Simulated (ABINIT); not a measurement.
# WO3 (Pm-3m): G0W0 with ABINIT, start to end

How does a plane-wave GW calculation on WO3 (Pm-3m) run from the first input to the gap?

Method: LDA and many-body steps on it, plane waves, in ABINIT 10.8.3.

## Step 1: Starting point

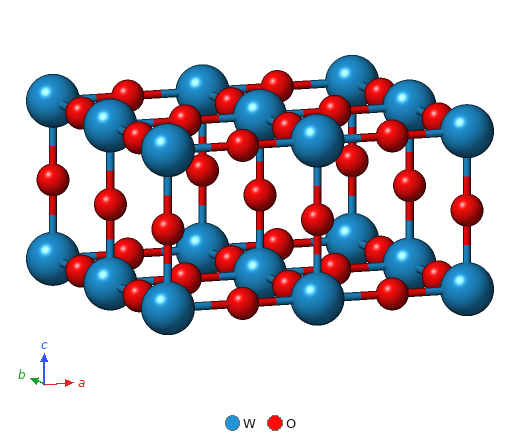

The cell as given, slightly off an axis (tungsten blue, oxygen red). 2×2×1 cells are drawn. Some periodic images of atoms are drawn too.

The cell and positions are those that the Materials Project relaxed with its own functionals (PBE, PBE+U or r2SCAN), kept fixed. Spin-orbit coupling is left out unless a step names it.

## Step 2: Ground state

This step: ABINIT 10.8.3; DFT, LDA, plane waves, norm-conserving pseudopotentials.

The ground-state density comes first.

The input, run.abi:

```
acell 3*1.0 Angstrom
rprim 
  3.806204750000 0.000000000000 0.000000000000
  0.000000000000 3.806204750000 0.000000000000
  0.000000000000 0.000000000000 3.806204750000
ntypat 2
znucl 74 8
natom 4
typat 1 2 2 2
xred 
  0.000000000000 0.000000000000 0.000000000000
  0.000000000000 0.000000000000 0.500000000000
  0.000000000000 0.500000000000 0.000000000000
  0.500000000000 0.000000000000 0.000000000000
pp_dirpath "pseudos"
pseudos "W.upf, O.upf"
ecut 36
ngkpt 6 6 6
nshiftk 1
shiftk 0 0 0
kptopt 1
chksymbreak 0
nband 22
occopt 1
tolvrs 1e-10
nstep 60
prtwf 0
indata_prefix "in"
outdata_prefix "out"
tmpdata_prefix "tmp"
```

The run is started by

```sh
$ OMP_NUM_THREADS=1 mpirun -n 4 abinit run.abi > log
```

Numbers of over 12 decimals in the logs are rounded to 6 here.

The log of the run:

```text
.Version 10.8.3 of ABINIT. v10.8.2 released Aug 2026.

 Symmetries : space group Pm -3 m (#221); Bravais cP (primitive cubic)
================================================================================
 Values of the parameters that define the memory need of the present run
     intxc =       0    ionmov =       0      iscf =       7    lmnmax =       8
     lnmax =       8     mgfft =      40  mpssoang =       4    mqgrid =    3001
     natom =       4  nloc_mem =       1    nspden =       1   nspinor =       1
    nsppol =       1      nsym =      48    n1xccc =    2501    ntypat =       2
    occopt =       1   xclevel =       1
-    mband =          22        mffmem =           1         mkmem =           5
       mpw =        3872          nfft =       64000          nkpt =          20
================================================================================
  Rough estimation (10% accuracy) of disk space for files :
================================================================================

--------------------------------------------------------------------------------
------------- Echo of variables that govern the present computation ------------
--------------------------------------------------------------------------------
 -outvars: echo values of preprocessed input variables --------
            acell      1.8897261259E+00  1.8897261259E+00  1.8897261259E+00 Bohr

      chksymbreak           0
             ecut      3.60000000E+01 Hartree
-          fftalg         312

              ixc       -1012
              kpt      0.00000000E+00  0.00000000E+00  0.00000000E+00
                       1.66666667E-01  0.00000000E+00  0.00000000E+00
                       3.33333333E-01  0.00000000E+00  0.00000000E+00
                       5.00000000E-01  0.00000000E+00  0.00000000E+00
                       1.66666667E-01  1.66666667E-01  0.00000000E+00
                       3.33333333E-01  1.66666667E-01  0.00000000E+00
                       5.00000000E-01  1.66666667E-01  0.00000000E+00
                       3.33333333E-01  3.33333333E-01  0.00000000E+00
                       5.00000000E-01  3.33333333E-01  0.00000000E+00
   [... 9 further rows ...]
                       5.00000000E-01  5.00000000E-01  3.33333333E-01
                       5.00000000E-01  5.00000000E-01  5.00000000E-01
         kptrlatt        6    0    0      0    6    0      0    0    6
          kptrlen      4.31561073E+01
P           mkmem           5
            natom           4
            nband          22
            ngfft          40      40      40
             nkpt          20
            nstep          60
             nsym          48
           ntypat           2
              occ      2.000000  2.000000  2.000000  2.000000  2.000000  2.000000
                       2.000000  2.000000  2.000000  2.000000  2.000000  2.000000
                       2.000000  2.000000  2.000000  2.000000  0.000000  0.000000
                       0.000000  0.000000  0.000000  0.000000
            prtwf           0
            rprim      3.8062047500E+00  0.0000000000E+00  0.0000000000E+00
[...]
spgroup         221

           tolvrs      1.00000000E-10

             xred      0.0000000000E+00  0.0000000000E+00  0.0000000000E+00
[...]
znucl       74.00000    8.00000

================================================================================

 chkinp: Checking input parameters for consistency.

================================================================================
== DATASET  1 ==================================================================
-   mpi_nproc: 4, omp_nthreads: 1 (-1 if OMP is not activated)

--- !DatasetInfo
iteration_state: {dtset: 1, }
dimensions: {natom: 4, nkpt: 20, mband: 22, nsppol: 1, nspinor: 1, nspden: 1, mpw: 3872, }
cutoff_energies: {ecut:  36.0, pawecutdg:  -1.0, }
electrons: {nelect:   3.20000000E+01, charge:   0.00000000E+00, occopt:   1.00000000E+00, tsmear:   1.00000000E-02, }

 Real(R)+Recip(G) space primitive vectors, cartesian coordinates (Bohr,Bohr^-1):
 R(1)=  7.1926846  0.0000000  0.0000000  G(1)=  0.1390301  0.0000000  0.0000000
 R(2)=  0.0000000  7.1926846  0.0000000  G(2)=  0.0000000  0.1390301  0.0000000
 R(3)=  0.0000000  0.0000000  7.1926846  G(3)=  0.0000000  0.0000000  0.1390301
 Unit cell volume ucvol=  3.7211146E+02 bohr^3
 Angles (23,13,12)=  9.00000000E+01  9.00000000E+01  9.00000000E+01 degrees

 getcut: wavevector=  0.0000  0.0000  0.0000  ngfft=  40  40  40
         ecut(hartree)=     36.000   => boxcut(ratio)=   2.05898

--- Pseudopotential description ------------------------------------------------
- W Generated using ONCVPSP code by D. R. Hamann
- 74.00000  14.00000  180309                  znucl, zion, pspdat
12 -1012 3 -1 1380                            pspcod,pspxc,lmax,lloc,mmax
     nproj     2     2     2     2
  pspatm : epsatm=   11.27607432
         --- l  ekb(1:nproj) -->
[...]
pspatm: atomic psp has been read  and splines computed

- O Generated using ONCVPSP code by D. R. Hamann
-  8.00000   6.00000  201201                  znucl, zion, pspdat
12 -1012 2 -1 926                             pspcod,pspxc,lmax,lloc,mmax
     nproj     2     2     1     0
  pspatm : epsatm=    6.27558587
[...]
ETOT  1  -124.93490588266    -1.249E+02 2.527E-01 1.438E+03
 ETOT  2  -123.23268081112     1.702E+00 9.850E-02 6.204E+03
 ETOT  3  -125.50482118032    -2.272E+00 2.964E-02 8.231E+01
 ETOT  4  -125.51650341114    -1.168E-02 1.932E-02 3.979E+01
 ETOT  5  -125.52348219160    -6.979E-03 1.538E-02 7.705E+00
 ETOT  6  -125.52591323295    -2.431E-03 1.351E-02 6.079E-02
 ETOT  7  -125.52593251018    -1.928E-05 6.008E-03 4.718E-03
 ETOT  8  -125.52593326201    -7.518E-07 3.724E-03 3.439E-04
 ETOT  9  -125.52593329774    -3.573E-08 1.684E-03 5.285E-05
 ETOT 10  -125.52593331592    -1.818E-08 7.813E-04 4.089E-07
 ETOT 11  -125.52593331600    -7.877E-11 3.293E-04 3.473E-09
 ETOT 12  -125.52593331600    -7.105E-14 1.606E-04 4.256E-11

 At SCF step   12       vres2   =  4.26E-11 < tolvrs=  1.00E-10 =>converged.

 Cartesian components of stress tensor (hartree/bohr^3)
  sigma(1 1)=  2.84296658E-04  sigma(3 2)=  0.00000000E+00
  sigma(2 2)=  2.84296658E-04  sigma(3 1)=  0.00000000E+00
  sigma(3 3)=  2.84296658E-04  sigma(2 1)=  0.00000000E+00

--- !ResultsGS
iteration_state: {dtset: 1, }
comment   : Summary of ground state results
lattice_vectors:
- [  7.1926846,   0.0000000,   0.0000000, ]
- [  0.0000000,   7.1926846,   0.0000000, ]
- [  0.0000000,   0.0000000,   7.1926846, ]
lattice_lengths: [   7.19268,    7.19268,    7.19268, ]
lattice_angles: [ 90.000,  90.000,  90.000, ] # degrees, (23, 13, 12)
lattice_volume:   3.7211146E+02
convergence: {deltae: -7.105E-14, res2:  4.256E-11, residm:  1.606E-04, diffor: null, }
etotal    :  -1.25525933E+02
entropy   :   0.00000000E+00
fermie    :   1.27486584E-01
cartesian_stress_tensor: # hartree/bohr^3
- [  2.84296658E-04,   0.00000000E+00,   0.00000000E+00, ]
- [  0.00000000E+00,   2.84296658E-04,   0.00000000E+00, ]
- [  0.00000000E+00,   0.00000000E+00,   2.84296658E-04, ]
pressure_GPa:  -8.3643E+00
xred      :
- [  0.0000E+00,   0.0000E+00,   0.0000E+00,  W]
- [  0.0000E+00,   0.0000E+00,   5.0000E-01,  O]
- [  0.0000E+00,   5.0000E-01,   0.0000E+00,  O]
- [  5.0000E-01,   0.0000E+00,   0.0000E+00,  O]
cartesian_forces: # hartree/bohr
- [ -0.00000000E+00,  -0.00000000E+00,  -0.00000000E+00, ]
- [ -0.00000000E+00,  -0.00000000E+00,  -0.00000000E+00, ]
- [ -0.00000000E+00,  -0.00000000E+00,  -0.00000000E+00, ]
- [ -0.00000000E+00,  -0.00000000E+00,  -0.00000000E+00, ]
force_length_stats: {min:   0.00000000E+00, max:   0.00000000E+00, mean:   0.00000000E+00, }

 Integrated electronic density in atomic spheres:
 ------------------------------------------------
 Atom  Sphere_radius  Integrated_density
[...]
4        2.00000          6.32275012
================================================================================

 ----iterations are completed or convergence reached----

 Mean square residual over all n,k,spin=   82.463E-08; max=  16.062E-05
 reduced coordinates (array xred) for    4 atoms
       0.000000000000      0.000000000000      0.000000000000
       0.000000000000      0.000000000000      0.500000000000
       0.000000000000      0.500000000000      0.000000000000
       0.500000000000      0.000000000000      0.000000000000
 rms dE/dt=  0.0000E+00; max dE/dt=  0.0000E+00; dE/dt below (all hartree)
    1       0.000000000000      0.000000000000      0.000000000000
    2       0.000000000000      0.000000000000      0.000000000000
    3       0.000000000000      0.000000000000      0.000000000000
    4       0.000000000000      0.000000000000      0.000000000000

 cartesian coordinates (angstrom) at end:
    1      0.000000     0.000000     0.000000
    2      0.000000     0.000000     1.903102
    3      0.000000     1.903102     0.000000
    4      1.903102     0.000000     0.000000

 cartesian forces (hartree/bohr) at end:
    1     -0.000000    -0.000000    -0.000000
    2     -0.000000    -0.000000    -0.000000
    3     -0.000000    -0.000000    -0.000000
    4     -0.000000    -0.000000    -0.000000
 frms,max,avg= 0.0000000E+00 0.0000000E+00   0.000E+00  0.000E+00  0.000E+00 h/b

 cartesian forces (eV/Angstrom) at end:
    1     -0.000000    -0.000000    -0.000000
    2     -0.000000    -0.000000    -0.000000
    3     -0.000000    -0.000000    -0.000000
    4     -0.000000    -0.000000    -0.000000
 frms,max,avg= 0.0000000E+00 0.0000000E+00   0.000E+00  0.000E+00  0.000E+00 e/A
 length scales=  1.889726125908  1.889726125908  1.889726125908 bohr
              =  1.000000000000  1.000000000000  1.000000000000 angstroms
 prteigrs : about to open file out_EIG
 Fermi (or HOMO) energy (hartree) =   0.12749   Average Vxc (hartree)=  -0.38549
 Eigenvalues (hartree) for nkpt=  20  k points:
 kpt#   1, nband= 22, wtk=  0.00463, kpt=  0.0000  0.0000  0.0000 (reduced coord)
  -2.62099   -1.30486   -1.30486   -1.30486   -0.53834   -0.50744   -0.50744    0.01231
   0.01231    0.01231    0.08420    0.08420    0.08420    0.08837    0.08837    0.08837
   0.14724    0.14724    0.14724    0.33490    0.33490    0.36615
 prteigrs : prtvol=0 or 1, do not print more k-points.

--- !EnergyTerms
iteration_state     : {dtset: 1, }
comment             : Components of total free energy in Hartree
kinetic             :  5.31384104913144E+01
hartree             :  3.66852544276442E+01
xc                  : -2.86712977226158E+01
Ewald energy        : -7.20671786801672E+01
psp_core            :  2.58871529363210E+00
local_psp           : -1.21940556100706E+02
non_local_psp       :  4.74071897489853E+00
total_energy        : -1.25525933316000E+02
total_energy_eV     : -3.41573465534893E+03
band_energy         : -1.58764782768342E+01

 Cartesian components of stress tensor (hartree/bohr^3)
  sigma(1 1)=  2.84296658E-04  sigma(3 2)=  0.00000000E+00
  sigma(2 2)=  2.84296658E-04  sigma(3 1)=  0.00000000E+00
  sigma(3 3)=  2.84296658E-04  sigma(2 1)=  0.00000000E+00

-Cartesian components of stress tensor (GPa)         [Pressure= -8.3643E+00 GPa]
- sigma(1 1)=  8.36429646E+00  sigma(3 2)=  0.00000000E+00
- sigma(2 2)=  8.36429646E+00  sigma(3 1)=  0.00000000E+00
- sigma(3 3)=  8.36429646E+00  sigma(2 1)=  0.00000000E+00

== END DATASET(S) ==============================================================
================================================================================

 -outvars: echo values of variables after computation  --------
           etotal     -1.2552593332E+02
            nband          22
             nkpt          20
          spgroup         221
 [... the other variables as echoed above ...]

 Calculation completed.
```

Run time: 18 s. Hardware: 4 MPI ranks of Arm Neoverse V2, shared host; peak memory 0.31 GiB.

Numbers from this step:

| Item | Value |
| --- | --- |
| total energy | -3415.7347 eV |
| gap | 0.5374 eV |
| k of the valence top | 0.5, 0.5, 0.5 |
| k of the conduction bottom | 0, 0, 0 |
| least direct gap | 1.602 eV |
| pressure | -8.364 GPa |

The gap is indirect, with the least direct gap 1.06 eV higher.

The cutoff was set for levels, not for stress, so the pressure can be off by some GPa.

(Continued in part 2 of 3.)

[Paths, hosts, dates, memory and timing lines, banners, echoed tables and standing remarks are left out of the program output.]

[Logs are printed without paths, hosts, clocks, repeated set-up lines and the standing remarks that a program may print on its own settings, such as how far it seeks lower states.]

[Runs of the session that timed out or met a known fault of the program may be left out.]

[Hosts, paths, dates, database ids (printed as entryN), source tags and the programs' standing remarks are cut or masked in the printed files.]

[G0W0 gaps are taken among the corrected bands and points alone; a level outside them can change the order at an edge.]

[Where the unnamed code stands beside ABINIT at settings called matched, ABINIT's density can come from a denser mesh and the files from another edition; pairs whose starting gaps differed by over 0.03 eV were left out, so agreement reads better than it is.]
